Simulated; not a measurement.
# Y: which structure is lowest, part 3 of 3

Which of 3 starting structures gives the lowest energy for Y? Each is relaxed alike.

DFT PBE, scalar-relativistic, plane waves, PAW. The steps go on from the part before.

### Step 9. The relaxation (candidate C)

File input.yaml:

```yaml
crystal:
  lattice:
    - [3.6425441402, 0.0, 0.0]
    - [-1.8212720701, 3.1545357598, 0.0]
    - [0.0, 0.0, 11.84413035]
  atoms:
    - { symbol: "Y", position: [0.0, 0.0, 0.0] }
    - { symbol: "Y", position: [0.33333333, 0.66666667, 0.25] }
    - { symbol: "Y", position: [0.0, 0.0, 0.5] }
    - { symbol: "Y", position: [0.66666667, 0.33333333, 0.75] }
basis:
  ecutwfc: 420
kpoints:
  mp_grid: { grid: [15, 15, 4] }
hamiltonian:
  xc: pbe
scf:
  occupations: { method: gaussian, width: 0.1 }
output:
  forces: true
  stress: true
  eigenvalues: true
relax:
  adjacent_minimum: "off"
  f_tol: 0.01
  max_steps: 80
  cell: { stress_tol: 0.05 }
```

The program printed:

```text
Warning: RAYON_NUM_THREADS=1 ignored (pool sized by the plan → 1); use --threads N
Engine: dft, x86_64-unknown-linux-gnu
Pseudopotentials: kind: paw
Pseudopotential: Y, paw, valence charge 11, recommended cutoff 420 eV (normal), Y.paw
Functional definition: PBE
  parameter kappa = 0.804
  parameter beta = 0.06672455060314922
  exchange = pbe_x(kappa = kappa, mu = beta*pi^2/3)
  correlation = pbe_c(beta = beta)
Crystal: 4 atoms, lattice volume = 136.095 Å³
Basis set: ecut = 420 eV, 2631 PW (Γ), exchange–correlation on 50×50×160 points (8 copies of the dense FFT grid, shifted against one another)
Bands: 27, of which v1, the nominal top of the filled ones, is band 22 counted from 1 (21 counted from 0)
Symmetry: 24 space group operations
Space group: P63/mmc (ITA 194), of the structure as read, at distance tolerance 5.1e-5 Å
k-points: 81 of 900
Non-local potential: Y, projectors of the file, l = 0: 3, l = 1: 2, l = 2: 2, l = 3: 1
PAW form: soft (Blöchl's): semilocal exchange-correlation on the pseudo side does not see the compensation charge
PAW one-centre angular grid: Y, 590 points (default); XC on 64 Gauss nodes
Initial density: superposition of atomic densities (neutral atoms: chi_scale 0, normalization atom), corrected by the library's trained network
Initial wavefunctions: pseudopotential atomic-orbital guess
Functional: x = pbe(κ = 0.804, μ = 0.2195149727645171), c = pbe(β = 0.06672455060314922)
SCF iter   1: F=—  HF=-15394.617351 eV  |F-HF|=—  |Δ(HF+E_count)|=         —  Δρ=1.40e-3  dr2=2.04e-3  ethr=1.77e-3  ⟨swp⟩=4.8  Hψ=8922  notcnv=0
preconditioner: auto → Kerker (q_TF=auto, 2.260 Å⁻¹)  [metal: Δε(μ)=0.006 eV  Ē_g=2.053 eV  σ=0.100 eV  W_gap=0.03  n_scr=38 (ndim 8)  ℏωp=11.0 eV  f_vac=0.000  D(μ)=7.18/eV (n_scr^D=64)]
SCF iter   2: F=—  HF=-15394.617252 eV  |F-HF|=—  |Δ(HF+E_count)|=   9.87e-5  Δρ=8.36e-4  dr2=6.29e-4  ethr=4.64e-6  ⟨swp⟩=2.1  Hψ=4233  notcnv=0
SCF iter   3: F=—  HF=-15394.617848 eV  |F-HF|=—  |Δ(HF+E_count)|=   5.96e-4  Δρ=1.46e-4  dr2=2.61e-5  ethr=1.43e-6  ⟨swp⟩=2.0  Hψ=2654  notcnv=0
SCF iter   4: F=—  HF=-15394.617861 eV  |F-HF|=—  |Δ(HF+E_count)|=   1.30e-5  Δρ=3.30e-5  dr2=2.00e-6  ethr=5.93e-8  ⟨swp⟩=2.1  Hψ=2768  notcnv=0
SCF iter   5: F=—  HF=-15394.617862 eV  |F-HF|=—  |Δ(HF+E_count)|=   2.96e-7  Δρ=9.37e-6  dr2=1.89e-7  ethr=4.56e-9  ⟨swp⟩=1.9  Hψ=2496  notcnv=0
SCF iter   6: F=-15394.617862 eV  HF=-15394.617862 eV  |F-HF|=1.39e-9  |Δ(HF+E_count)|=   4.06e-8  Δρ=1.67e-6  dr2=5.86e-9  ethr=2.27e-10  ⟨swp⟩=6.0  Hψ=7792  notcnv=0
SCF 1 converged in 6 iterations: F = -15394.617862 eV  dr2 = 5.86e-9
relax step   1: F+E_penalty+E_count = -15394.61786163 eV  Δ(F+E_penalty+E_count) = +0.000e0 eV  max|allowed force component| = 5.002e-17 eV/Å  Δτ_max = 0.0000 Å  P = -1.724 GPa  Ω = 136.095 Å³  (6 SCF iters, dr2 threshold 1.00e-7 eV, accepted)
Crystal: 4 atoms, lattice volume = 129.699 Å³
Basis set: ecut = 420 eV, 2487 PW (Γ), exchange–correlation on 50×50×160 points (8 copies of the dense FFT grid, shifted against one another)
Initial density: handed on by an earlier stage of this run
Initial wavefunctions: those handed on with the density
iter 1 solved again at ethr=9.04e-7 eV; its pass at ethr=3.10e-3 eV (dr2=3.98e-4 eV) is discarded
SCF iter   1: F=—  HF=-15394.654952 eV  |F-HF|=—  |Δ(HF+E_count)|=         —  Δρ=7.10e-4  dr2=3.75e-4  ethr=9.04e-7  ⟨swp⟩=2.5  Hψ=13768  notcnv=0
preconditioner: auto → Kerker (q_TF=auto, 2.278 Å⁻¹)  [metal: Δε(μ)=0.014 eV  Ē_g=2.109 eV  σ=0.100 eV  W_gap=0.08  n_scr=26 (ndim 8)  ℏωp=11.3 eV  f_vac=0.000  D(μ)=6.64/eV (n_scr^D=64)]
SCF iter   2: F=—  HF=-15394.654975 eV  |F-HF|=—  |Δ(HF+E_count)|=   2.31e-5  Δρ=4.00e-4  dr2=1.19e-4  ethr=8.52e-7  ⟨swp⟩=1.0  Hψ=2187  notcnv=0
SCF iter   3: F=—  HF=-15394.655013 eV  |F-HF|=—  |Δ(HF+E_count)|=   3.78e-5  Δρ=6.24e-5  dr2=6.20e-6  ethr=2.69e-7  ⟨swp⟩=2.2  Hψ=3983  notcnv=0
SCF iter   4: F=-15394.655014 eV  HF=-15394.655014 eV  |F-HF|=5.84e-8  |Δ(HF+E_count)|=   9.34e-7  Δρ=1.12e-5  dr2=2.49e-7  ethr=9.09e-10  ⟨swp⟩=3.1  Hψ=8573  notcnv=0
SCF 2 converged in 4 iterations: F = -15394.655014 eV  dr2 = 2.49e-7
relax step   2: F+E_penalty+E_count = -15394.65501399 eV  Δ(F+E_penalty+E_count) = -3.715e-2 eV  max|allowed force component| = 7.459e-17 eV/Å  Δτ_max = 0.0000 Å  P = +0.044 GPa  Ω = 129.699 Å³  energy of the carried Pulay correction = +1.461e-4 eV  (4 SCF iters, dr2 threshold 4.00e-7 eV, accepted)
Crystal: 4 atoms, lattice volume = 129.834 Å³
iter 1 solved again at ethr=2.41e-8 eV; its pass at ethr=3.10e-3 eV (dr2=1.06e-5 eV) is discarded
SCF iter   1: F=—  HF=-15394.655123 eV  |F-HF|=—  |Δ(HF+E_count)|=         —  Δρ=5.68e-5  dr2=3.61e-6  ethr=2.41e-8  ⟨swp⟩=3.4  Hψ=12202  notcnv=0
preconditioner: auto → Kerker (q_TF=auto, 2.278 Å⁻¹)  [metal: Δε(μ)=0.010 eV  Ē_g=2.109 eV  σ=0.100 eV  W_gap=0.05  n_scr=26 (ndim 8)  ℏωp=11.3 eV  f_vac=0.000  D(μ)=6.65/eV (n_scr^D=64)]
SCF iter   2: F=—  HF=-15394.655109 eV  |F-HF|=—  |Δ(HF+E_count)|=   1.42e-5  Δρ=3.50e-5  dr2=1.35e-6  ethr=8.21e-9  ⟨swp⟩=1.0  Hψ=2194  notcnv=0
SCF iter   3: F=—  HF=-15394.655109 eV  |F-HF|=—  |Δ(HF+E_count)|=   2.02e-8  Δρ=4.50e-6  dr2=5.95e-8  ethr=3.07e-9  ⟨swp⟩=2.1  Hψ=2814  notcnv=0
SCF iter   4: F=-15394.655109 eV  HF=-15394.655109 eV  |F-HF|=4.29e-10  |Δ(HF+E_count)|=   6.46e-9  Δρ=1.92e-6  dr2=4.12e-9  ethr=4.50e-11  ⟨swp⟩=4.0  Hψ=6628  notcnv=0
SCF 3 converged in 4 iterations: F = -15394.655109 eV  dr2 = 4.12e-9
relax step   3: F+E_penalty+E_count = -15394.65510916 eV  Δ(F+E_penalty+E_count) = -9.517e-5 eV  max|allowed force component| = 6.592e-17 eV/Å  Δτ_max = 0.0000 Å  P = +0.004 GPa  Ω = 129.834 Å³  energy of the carried Pulay correction = +1.429e-4 eV  (4 SCF iters, dr2 threshold 1.98e-8 eV, accepted)
Initial wavefunctions: pseudopotential atomic-orbital guess (no wavefunctions were taken with the density)
iter 1 solved again at ethr=3.50e-8 eV; its pass at ethr=3.10e-3 eV (dr2=1.54e-5 eV) is discarded
SCF iter   1: F=—  HF=-15394.654969 eV  |F-HF|=—  |Δ(HF+E_count)|=         —  Δρ=1.52e-5  dr2=3.27e-8  ethr=3.50e-8  ⟨swp⟩=3.9  Hψ=15872  notcnv=0
SCF iter   2: F=—  HF=-15394.654955 eV  |F-HF|=—  |Δ(HF+E_count)|=   1.44e-5  Δρ=8.01e-6  dr2=9.97e-9  ethr=7.42e-11  ⟨swp⟩=2.5  Hψ=3682  notcnv=0
SCF iter   3: F=—  HF=-15394.654955 eV  |F-HF|=—  |Δ(HF+E_count)|=   2.18e-8  Δρ=3.88e-7  dr2=1.81e-10  ethr=2.27e-11  ⟨swp⟩=2.0  Hψ=3694  notcnv=0
SCF iter   4: F=-15394.654955 eV  HF=-15394.654955 eV  |F-HF|=3.64e-12  |Δ(HF+E_count)|=  3.64e-12  Δρ=1.17e-7  dr2=1.45e-11  ethr=1.00e-12  ⟨swp⟩=4.4  Hψ=7566  notcnv=0
SCF 4 converged in 4 iterations: F = -15394.654955 eV  dr2 = 1.45e-11
relax step   4: F+E_penalty+E_count = -15394.65495470 eV  Δ(F+E_penalty+E_count) = +1.545e-4 eV  max|allowed force component| = 6.187e-17 eV/Å  Δτ_max = 0.0000 Å  P = +0.004 GPa  Ω = 129.834 Å³  stress off target by 1.20e-2 GPa  SCF on the basis re-selected at this cell (its energy is not comparable with the rows above)  (4 SCF iters)
basis re-selected at this cell: Δ(F+E_penalty+E_count) = +1.545e-4 eV, ΔP = +0.000 GPa vs the last step (what re-selecting the basis moved, of the pressure what is left beyond the Pulay correction that the steps carried, after the strain that the cell walked since its last selection, with what the two solves' SCF thresholds leave and, on support functions, any second-order correction that the steps lacked; it is no measure of the basis error at this ecutwfc). This SCF's stress stands 1.20e-2 GPa from its target on what of the cell is left free (relax.cell.stress_tol is 5.00e-2 GPa) and its largest allowed force component is 6.19e-17 eV/Å (relax.f_tol is 1.00e-2 eV/Å): within both
SCF converged after 4 iterations
Free energy (F): -15394.654955 eV
Harris-Foulkes:  -15394.654955 eV  (|F-HF|=3.64e-12)
Internal energy: -15394.621725 eV  (E = F + TS)
E sigma→0 (E₀):  -15394.638340 eV
Entropy (-TS):   -0.033230 eV (-8.308 meV/atom)
Fermi energy:    9.503745 eV
--- Per-component energies (eV) ---
  E_band       = -479.865186
  E_kinetic    = 1218.704149
  E_local      = -2439.667676  (includes V_loc(G=0)·N_el)
  E_nonlocal   = 200.840575
  E_hartree    = 773.845303
  E_xc         = -691.791564
  E_vxc        = -794.236244  (∫ρ·V_xc dr)
  E_paw        = -11301.507535  (= ΣΔE_a)
  E_vpaw       = -213.196571  (= ΣTr[D̂ρ^β])
  E_aug_tail   = 0.000014  (compensation charges beyond the density's cutoff)
  E_ewald      = -3155.044990
  E_smearing   = -0.033230  (= −TS)
  E_closure    = 0.000000  (closes the sum)
  Σ components = -15394.654955   (vs F -15394.654955, Δ=0.00e0)
--- Forces (eV/Å), atoms counted from 1 ---
  atom   1  Y      0.00000000    -0.00000000     0.00000000
  atom   2  Y      0.00000000    -0.00000000    -0.00000000
  atom   3  Y      0.00000000     0.00000000     0.00000000
  atom   4  Y      0.00000000     0.00000000     0.00000000
  max |Σ_I F_I| component: 9.25e-18 eV/Å
--- Stress (GPa, compression-positive) ---
        0.011963       0.000000      -0.000000
       -0.000000       0.011963       0.000000
       -0.000000       0.000000      -0.011866
  P = ⅓ Tr σ = 0.0040 GPa (0.040 kbar)
--- Band table (eV; the first three rows and the last of 81) ---
  k-point 0: bands = ["-33.1310", "-33.1001", "-33.0909", "-33.0597", "-13.4223", "-13.1464", "-13.1226", "-12.9246", "-12.9246", "-12.8842", "-12.8842", "-12.8836", "-12.8836", "-12.8428", "-12.8428", "-12.8299", "4.8029", "6.1879", "6.2006", "7.5792", "10.2331", "10.2873", "10.3435", "11.1235", "11.1235", "11.1788", "11.1788"]
  k-point 1: bands = ["-33.1283", "-33.1098", "-33.0812", "-33.0624", "-13.4010", "-13.2470", "-13.0195", "-12.9215", "-12.9215", "-12.8995", "-12.8995", "-12.8682", "-12.8682", "-12.8537", "-12.8460", "-12.8460", "4.9026", "5.6407", "6.7638", "7.4986", "10.0936", "10.1580", "10.6514", "11.1615", "11.1615", "11.2169", "11.2169"]
  k-point 2: bands = ["-33.1208", "-33.1208", "-33.0700", "-33.0700", "-13.3398", "-13.3398", "-12.9209", "-12.9209", "-12.9127", "-12.9127", "-12.9127", "-12.9127", "-12.8549", "-12.8549", "-12.8549", "-12.8549", "5.1919", "5.1919", "7.2290", "7.2290", "10.0527", "10.0527", "11.0103", "11.0103", "11.2424", "11.2424", "11.2424"]
  k-point 80: bands = ["-33.0537", "-33.0537", "-33.0443", "-33.0443", "-13.2819", "-13.2819", "-13.2498", "-13.2498", "-13.1746", "-13.1746", "-13.1525", "-13.1525", "-12.9826", "-12.9826", "-12.9739", "-12.9739", "8.9101", "8.9101", "8.9840", "8.9840", "8.9985", "8.9985", "9.0874", "9.0874", "10.1590", "10.1590", "10.2146"]
--- Relaxed structure (3 steps of the walk, 3 accepted, 1 SCFs on fresh bases) ---
  F+E_penalty+E_count = -15394.65495470 eV   max|allowed force component| = 6.187e-17 eV/Å   (the final SCF, on the basis selected at the relaxed cell)
  cell:  # Å, volume = 129.8344 Å³
    - [3.5992841506045115, 0.0, -1.8184564025080927e-34]
    - [-1.7996420753022557, 3.1170715098622024, -2.031941686717471e-18]
    - [0.0, -7.6291993603942e-18, 11.572488621074635]
  atoms:
    - { symbol: Y, position: [5.235429970747939e-35, -1.5008794131525755e-34, 1.016289233292693e-36] }
    - { symbol: Y, position: [0.3333333333333333, 0.6666666666666666, 0.25] }
    - { symbol: Y, position: [0.0, -1.925929944387236e-34, 0.5] }
    - { symbol: Y, position: [0.6666666666666665, 0.3333333333333333, 0.75] }
```

It took 53 s on 1 thread of an x86-64 CPU, shared host; peak memory 0.59 GiB.

Relaxation path:

| step | E - E(step 1) (eV/cell) | largest force component (eV/Å) | pressure (GPa) | volume (Å³) |
| --- | --- | --- | --- | --- |
| 1 | 0.0000 | 0.0000 | -1.72 | 136.10 |
| 2 | -0.0372 | 0.0000 | 0.04 | 129.70 |
| 3 | -0.0372 | 0.0000 | 0.00 | 129.83 |
| 4 | -0.0371 | 0.0000 | 0.00 | 129.83 |

Step 1 is the start. Step 4 repeats the geometry before it on a plane-wave basis chosen anew for that cell, so its energy need not be comparable with the rows above.

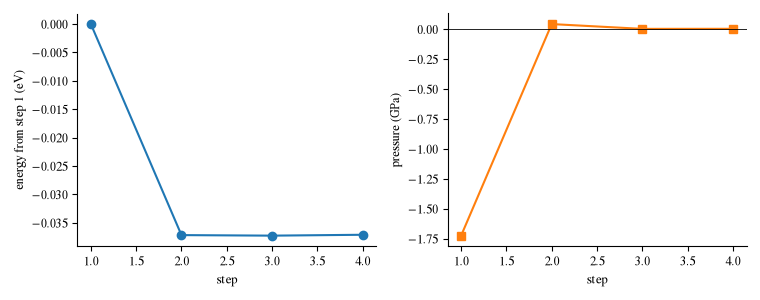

Energy and pressure along the relaxation.

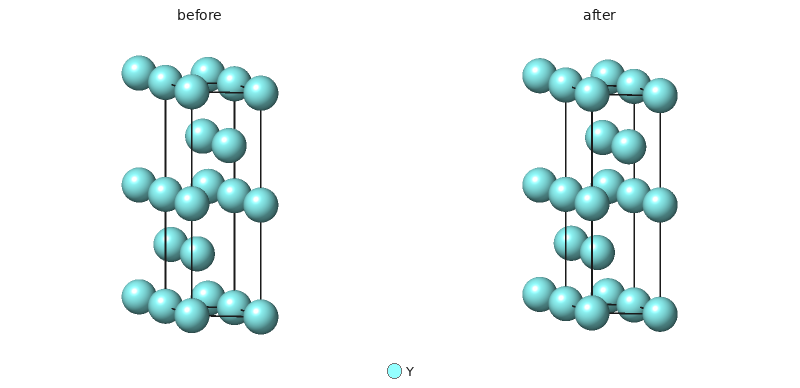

Before and after, at one scale.

|  | before | after | change |
| --- | --- | --- | --- |
| a (Å) | 3.643 | 3.599 | -1.2 % |
| b (Å) | 3.643 | 3.599 | -1.2 % |
| c (Å) | 11.844 | 11.572 | -2.3 % |
| volume (Å³/atom) | 34.02 | 32.46 | -4.6 % |
| shortest distance (Å) | 3.632 | 3.562 | -1.9 % |
| space group (0.01 Å) | P6_3/mmc | P6_3/mmc | same |

Forces and stress were held to the start's 24 operations: a distortion of lower symmetry was not tested.

### Step 10. Ranking

What follows sums up all 3 parts.

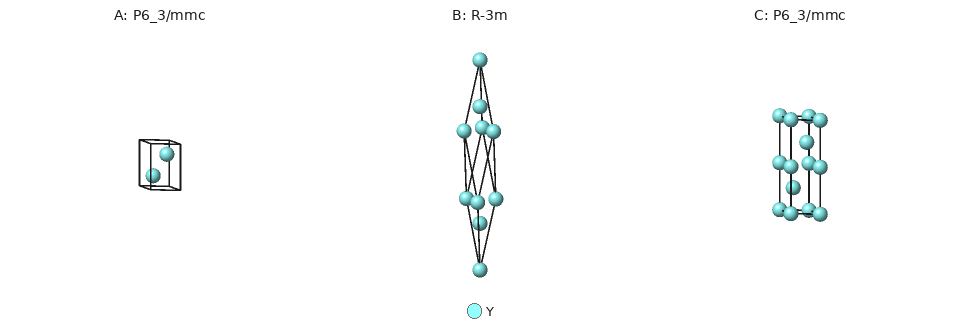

The relaxed structures, one cell each, at one scale.

```
candidate                                                                start  space group at the end  atoms  volume (Å³/atom)  energy above the lowest (meV/atom)  gap on the mesh (eV)
        A              structure reported for this formula (P6_3/mmc, No. 194)                P6_3/mmc      2             32.87                                 0.0                  0.00
        B      structure listed in a database for this formula (R-3m, No. 166)                    R-3m      3             32.54                                 2.7                  0.00
        C  structure listed in a database for this formula (P6_3/mmc, No. 194)                P6_3/mmc      4             32.46                                 8.5                  0.00
```

A and B end within 2.7 meV/atom of each other, too close to rank at this accuracy. The ranking holds among these candidates alone.
